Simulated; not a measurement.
## LiAl₁₈: single-point calculation (part 1 of 2)

- system: LiAl₁₈ (slab, 19 atoms in the cell)
- method: DFT LDA, scalar-relativistic, plane waves, PAW, PAW set soft_1, spin-polarised

The structure derives from a Materials Project entry. Figures and captions count atoms from 1; the log counts them from 0 in places.

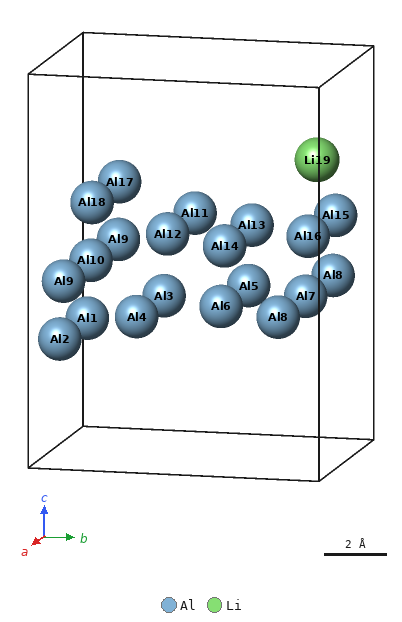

The structure as given in the input (spheres-only view of the cell of the calculation, with the vacuum cut short, seen slightly off an axis; atoms are numbered from 1 in the order of the input). An atom can appear more than once, as a periodic image.

## The input
```yaml
crystal:
  lattice:
    - [5.6287072656, 0.0, 0.0]
    - [-1.4071768164, 9.5634256248, 0.0]
    - [0.0, 0.0, 21.7131463439]
  atoms:
    - { symbol: Al, position: [0.2662379663, 0.0649518654, 0.1842201925] }
    - { symbol: Al, position: [0.7662379664, 0.0649518654, 0.1842201925] }
    - { symbol: Al, position: [0.3355037856, 0.3420151426, 0.2294466198] }
    - { symbol: Al, position: [0.8355037857, 0.3420151426, 0.2294466198] }
    - { symbol: Al, position: [0.1493569495, 0.597427798, 0.2384919053] }
    - { symbol: Al, position: [0.6493569495, 0.597427798, 0.2384919053] }
    - { symbol: Al, position: [0.4632101134, 0.8528404535, 0.2475371908] }
    - { symbol: Al, position: [0.9632101134, 0.8528404535, 0.2475371908] }
    - { symbol: Al, position: [0.0320490913, 0.1277695608, 0.2929674397] }
    - { symbol: Al, position: [0.5320490913, 0.1277695608, 0.2929674397] }
    - { symbol: Al, position: [0.1000716857, 0.4041227321, 0.3442322574] }
    - { symbol: Al, position: [0.6000716857, 0.4041227321, 0.3442322574] }
    - { symbol: Al, position: [0.4144080267, 0.6593603486, 0.3512456277] }
    - { symbol: Al, position: [0.9144080267, 0.6593603486, 0.3512456277] }
    - { symbol: Al, position: [0.2264316494, 0.911108356, 0.3594429527] }
    - { symbol: Al, position: [0.7264316494, 0.911108356, 0.3594429527] }
    - { symbol: Al, position: [0.2963589552, 0.1815339318, 0.4012843743] }
    - { symbol: Al, position: [0.7963589552, 0.1815339318, 0.4012843743] }
    - { symbol: Li, position: [0.6713589552, 0.9315339318, 0.4754330018], spin: 1.0 }
basis:
  ecutwfc: 420
kpoints:
  mp_grid: { grid: [5, 3, 1] }
hamiltonian:
  xc: lda
  pseudopotentials: { kind: paw, paw: { folder: soft_1 } }
scf:
  occupations: { method: gaussian, width: 0.1 }
output:
  forces: true
  eigenvalues: true
  populations: true
magnetization:
  spin_polarized: true
efield:
  axis: 3
  dipole_correction: true
  ramp_width: 0.04
```

Launched with:
```bash
dft run input.yaml --threads 1 --pin off --max-ram 3072MiB --backend cpu --events-out ev --progress --plain --runs-dir out
```

## What the program printed
```
Warning: [file] the record states the generating functional pbe (its physics header spells it `PBE`), which answers neither for hamiltonian.xc's functional nor for the lda family's — results may be inconsistent (PPs are generated against a specific XC)
Warning: [file] the record states the generating functional pbe (its physics header spells it `PBE`), which answers neither for hamiltonian.xc's functional nor for the lda family's — results may be inconsistent (PPs are generated against a specific XC)
Engine: dft, aarch64-unknown-linux-gnu
Pseudopotentials: kind: paw
Pseudopotential: Al, paw, valence charge 3, recommended cutoff 420 eV (normal), [file]
Pseudopotential: Li, paw, valence charge 3, recommended cutoff 420 eV (normal), [file]
Functional definition: SPW92
  exchange = slater_x
  correlation = pw_c
Crystal: 19 atoms, lattice volume = 1168.813 Å³
Basis set: ecut = 420 eV, 22877 PW (Γ)
Bands: 48, of which v1, the nominal top of the filled ones, is band 29 counted from 1 (28 counted from 0)
Symmetry: 1 space group operations
k-points: 8 of 15 (time reversal used)
Non-local potential: Al, projectors of the file, l = 0: 2, l = 1: 2, l = 2: 1
Non-local potential: Li, projectors of the file, l = 0: 3, l = 1: 2, l = 2: 1
PAW form: soft (Blöchl's): semilocal exchange-correlation on the pseudo side does not see the compensation charge
PAW frozen core: Al, regenerated for the run's functional, and the local potential with it (the file was generated under x = pbe(κ = 0.804, μ = 0.2195149727645171), c = pbe(β = 0.06672455060314922))
PAW one-centre angular grid: Al, 110 points (default); XC on 64 Gauss nodes
PAW one-centre angular grid: Li, 110 points (default); XC on 64 Gauss nodes
Initial density: superposition of atomic densities (neutral atoms: chi_scale 0, normalization atom)
Starting moments: Σ|m| = 1 μB on 1 of 19 sites
Initial wavefunctions: pseudopotential atomic-orbital guess
Functional: x = slater, c = lda
SCF iter   1: F=—  HF=-9430.166477 eV  |F-HF|=—  |Δ(HF+E_count)|=         —  Δρ=1.56e-2 (↑1.56e-2 ↓1.46e-2)  dr2=1.96e1  dr2_m=1.85e0  M=0.073 μB ∫|m|=0.089 μB  β_m=0.30  ethr=3.10e-3  p=-0.000 e·Å  D=-5.37e-9 V/Å  ΔV_dip=0.00 eV  dr2_dipole=9.59e-2  V_vac-E_F(+/−)=6.42/6.42 eV  ⟨swp⟩=11.3  Hψ=5087  notcnv=0  defer=2
efield: sawtooth ramp at fractional position 0.8098 (placed from the atoms, in the widest stretch of the axis that holds none; the zero of the levels goes with the place), width 0.0400; the density the first Hamiltonian is built on has a dipole p = -0.000 e·Å; the dipole correction subtracts the counter field D = -5.37e-9 V/Å, which shifts the + side's vacuum level by +0.00 eV against the − side's; the planar-averaged density in the ramp window peaks in size at 1.1e-7 e/Å³
preconditioner: auto → LDOS  [metal: Δε(μ)=0.015 eV  Ē_g=6.256 eV  σ=0.100 eV  W_gap=0.08  n_scr=98 (ndim 8)  ℏωp=8.1 eV  f_vac=0.544  D(μ)=11.78/eV (n_scr^D=52)]
spin=Collinear: LDOS preconditioning applied to the charge; magnetization (m = ρ↑ − ρ↓) channel mixes plain (no charge-response kernel on spin).
SCF iter   2: F=—  HF=-9428.018792 eV  |F-HF|=—  |Δ(HF+E_count)|=    2.15e0  Δρ=1.08e-2 (↑1.08e-2 ↓1.02e-2)  dr2=8.77e0  dr2_m=9.21e-1  M=0.077 μB ∫|m|=0.087 μB  β_m=0.30  ethr=3.10e-3  p=0.185 e·Å  D=2.87e-2 V/Å  ΔV_dip=-0.62 eV  dr2_dipole=4.02e-2  V_vac-E_F(+/−)=5.23/5.85 eV  ⟨swp⟩=2.6  Hψ=1218  notcnv=0  defer=166  κ⁻¹=1.0e0(r=1)
SCF iter   3: F=—  HF=-9426.298177 eV  |F-HF|=—  |Δ(HF+E_count)|=    1.72e0  Δρ=7.00e-3 (↑6.82e-3 ↓7.00e-3)  dr2=4.14e-1  dr2_m=4.58e-1  M=0.070 μB ∫|m|=0.082 μB  β_m=0.30  ethr=3.10e-3  p=0.558 e·Å  D=8.63e-2 V/Å  ΔV_dip=-1.87 eV  dr2_dipole=2.44e-2  V_vac-E_F(+/−)=2.82/4.70 eV  ⟨swp⟩=4.6  Hψ=1810  notcnv=0  defer=175  κ⁻¹=4.1e-3(r=2)
SCF iter   4: F=—  HF=-9426.373996 eV  |F-HF|=—  |Δ(HF+E_count)|=   7.58e-2  Δρ=4.85e-3 (↑4.75e-3 ↓4.85e-3)  dr2=1.73e-1  dr2_m=2.29e-1  M=0.058 μB ∫|m|=0.066 μB  β_m=0.30  ethr=7.27e-4  p=0.539 e·Å  D=8.35e-2 V/Å  ΔV_dip=-1.81 eV  dr2_dipole=1.09e-2  V_vac-E_F(+/−)=2.82/4.63 eV  ⟨swp⟩=3.1  Hψ=1023  notcnv=0  defer=170  κ⁻¹=3.1e-3(r=3)
SCF iter   5: F=—  HF=-9426.410918 eV  |F-HF|=—  |Δ(HF+E_count)|=   3.69e-2  Δρ=3.30e-3 (↑3.26e-3 ↓3.30e-3)  dr2=1.37e-2  dr2_m=1.14e-1  M=0.047 μB ∫|m|=0.053 μB  β_m=0.30  ethr=3.04e-4  p=0.542 e·Å  D=8.39e-2 V/Å  ΔV_dip=-1.82 eV  dr2_dipole=2.70e-3  V_vac-E_F(+/−)=2.57/4.39 eV  ⟨swp⟩=2.7  Hψ=1087  notcnv=0  defer=170  κ⁻¹=6.5e-5(r=4)
SCF iter   6: F=—  HF=-9426.438257 eV  |F-HF|=—  |Δ(HF+E_count)|=   2.73e-2  Δρ=2.33e-3 (↑2.30e-3 ↓2.33e-3)  dr2=7.99e-3  dr2_m=5.71e-2  M=0.038 μB ∫|m|=0.042 μB  β_m=0.30  ethr=2.40e-5  p=0.526 e·Å  D=8.14e-2 V/Å  ΔV_dip=-1.77 eV  dr2_dipole=8.13e-4  V_vac-E_F(+/−)=2.56/4.33 eV  ⟨swp⟩=2.0  Hψ=1078  notcnv=0  defer=170  κ⁻¹=2.8e-5(r=5)
SCF iter   7: F=—  HF=-9426.450664 eV  |F-HF|=—  |Δ(HF+E_count)|=   1.24e-2  Δρ=1.64e-3 (↑1.64e-3 ↓1.63e-3)  dr2=7.64e-4  dr2_m=2.86e-2  M=0.032 μB ∫|m|=0.034 μB  β_m=0.38  ethr=1.40e-5  p=0.508 e·Å  D=7.87e-2 V/Å  ΔV_dip=-1.71 eV  dr2_dipole=1.19e-5  V_vac-E_F(+/−)=2.64/4.34 eV  ⟨swp⟩=2.0  Hψ=1058  notcnv=0  defer=170
Mixer restart at iter 7: flushing history
spin-set hold released at iteration 7 (site moments contracting): the magnetisation degrees of freedom join the quasi-Newton model from the next iteration; the mixer history was flushed
SCF iter   8: F=—  HF=-9426.457836 eV  |F-HF|=—  |Δ(HF+E_count)|=   7.17e-3  Δρ=1.03e-3 (↑1.03e-3 ↓1.03e-3)  dr2=4.48e-4  dr2_m=1.14e-2  M=0.025 μB ∫|m|=0.027 μB  β_m=0.62  ethr=1.34e-6  p=0.508 e·Å  D=7.86e-2 V/Å  ΔV_dip=-1.71 eV  dr2_dipole=9.19e-6  V_vac-E_F(+/−)=2.64/4.34 eV  ⟨swp⟩=2.2  Hψ=1018  notcnv=0  defer=170
density mixer auto → msr1: a metal under ldos (density of states about μ 0.88 of a free-electron gas's, 98 screened modes)
SCF iter   9: F=—  HF=-9426.464505 eV  |F-HF|=—  |Δ(HF+E_count)|=   6.67e-3  Δρ=9.24e-5 (↑9.23e-5 ↓9.24e-5)  dr2=4.12e-5  dr2_m=8.91e-5  M=0.006 μB ∫|m|=0.007 μB  β_m=0.81  ethr=7.85e-7  p=0.506 e·Å  D=7.83e-2 V/Å  ΔV_dip=-1.70 eV  dr2_dipole=1.74e-6  V_vac-E_F(+/−)=2.64/4.34 eV  ⟨swp⟩=2.0  Hψ=1061  notcnv=0  defer=170
SCF iter  10: F=—  HF=-9426.464793 eV  |F-HF|=—  |Δ(HF+E_count)|=   2.88e-4  Δρ=8.50e-6 (↑7.14e-6 ↓8.50e-6)  dr2=5.67e-6  dr2_m=3.03e-7  M=0.003 μB ∫|m|=0.003 μB  β_m=0.88  ethr=7.23e-8  p=0.505 e·Å  D=7.82e-2 V/Å  ΔV_dip=-1.70 eV  dr2_dipole=1.47e-7  V_vac-E_F(+/−)=2.64/4.34 eV  ⟨swp⟩=2.0  Hψ=1225  notcnv=0  defer=170
SCF iter  11: F=—  HF=-9426.464794 eV  |F-HF|=—  |Δ(HF+E_count)|=   1.17e-6  Δρ=2.89e-6 (↑2.59e-6 ↓2.89e-6)  dr2=1.22e-6  dr2_m=2.39e-8  M=0.001 μB ∫|m|=0.001 μB  β_m=0.92  ethr=9.94e-9  p=0.505 e·Å  D=7.82e-2 V/Å  ΔV_dip=-1.70 eV  dr2_dipole=2.55e-8  V_vac-E_F(+/−)=2.64/4.34 eV  ⟨swp⟩=2.6  Hψ=1010  notcnv=0  defer=170
SCF iter  12: F=—  HF=-9426.464794 eV  |F-HF|=—  |Δ(HF+E_count)|=   2.20e-7  Δρ=1.43e-6 (↑1.13e-6 ↓1.43e-6)  dr2=2.12e-7  dr2_m=4.27e-9  M=0.001 μB ∫|m|=0.001 μB  β_m=0.91  ethr=2.15e-9  p=0.505 e·Å  D=7.82e-2 V/Å  ΔV_dip=-1.70 eV  dr2_dipole=2.30e-9  V_vac-E_F(+/−)=2.64/4.34 eV  ⟨swp⟩=2.3  Hψ=975  notcnv=0  defer=170
SCF iter  13: F=—  HF=-9426.464794 eV  |F-HF|=—  |Δ(HF+E_count)|=   9.66e-8  Δρ=1.63e-7 (↑1.63e-7 ↓1.47e-7)  dr2=2.06e-9  dr2_m=1.01e-10  M=0.000 μB ∫|m|=0.000 μB  β_m=0.88  ethr=1.75e-10  p=0.505 e·Å  D=7.81e-2 V/Å  ΔV_dip=-1.70 eV  dr2_dipole=2.04e-12  V_vac-E_F(+/−)=2.64/4.34 eV  ⟨swp⟩=44.2  Hψ=7392  notcnv=0
iter 14 did not close the SCF: its close was put off for the exchange–correlation potential of the local minority spin (scf_convergence_deferred on its scf_iter line)
SCF iter  14: F=-9426.464794 eV  HF=-9426.464794 eV  |F-HF|=5.46e-11  |Δ(HF+E_count)|=   1.48e-9  Δρ=6.91e-8 (↑6.91e-8 ↓6.05e-8)  dr2=4.47e-10  dr2_m=1.86e-11  M=0.000 μB ∫|m|=0.000 μB  β_m=0.89  ethr=3.61e-12  p=0.505 e·Å  D=7.81e-2 V/Å  ΔV_dip=-1.70 eV  dr2_dipole=3.13e-12  V_vac-E_F(+/−)=2.64/4.34 eV  ⟨swp⟩=2.6  Hψ=1441  notcnv=0
SCF iter  15: F=-9426.464794 eV  HF=-9426.464794 eV  |F-HF|=5.46e-12  |Δ(HF+E_count)|=  3.13e-10  Δρ=2.29e-8 (↑2.29e-8 ↓2.05e-8)  dr2=5.49e-11  dr2_m=1.85e-12  M=0.000 μB ∫|m|=0.000 μB  ethr=1.00e-12  p=0.505 e·Å  D=7.81e-2 V/Å  ΔV_dip=-1.70 eV  dr2_dipole=3.72e-13  V_vac-E_F(+/−)=2.64/4.34 eV  ⟨swp⟩=1.2  Hψ=1974  notcnv=0
SCF 1 converged in 15 iterations: F = -9426.464794 eV  dr2 = 5.49e-11
  greatest PAW one-centre occupation: 1.000 electrons in one spin orbital (limit 2), on the Li atom at site 18 (counted from 0), in its partial waves of l = 0
```

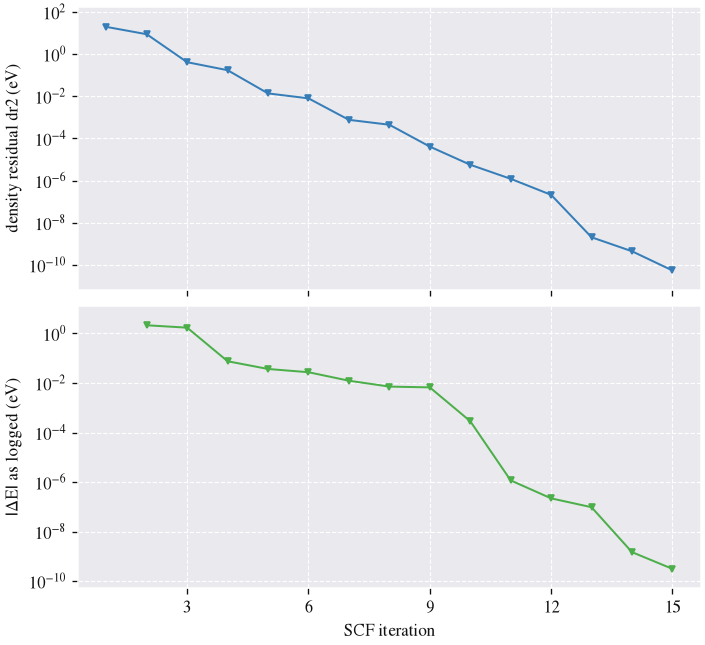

Convergence of the self-consistent field: density residual dr2 and size of the energy change against the SCF iteration. The residual falls at every step.

Run time: the LDA single point behind this (19 atoms in its input) took 3 min (wall time) on one thread of Arm Neoverse V1, with a peak memory of 1.4 GiB. The host was shared with other jobs. The program was a development build.
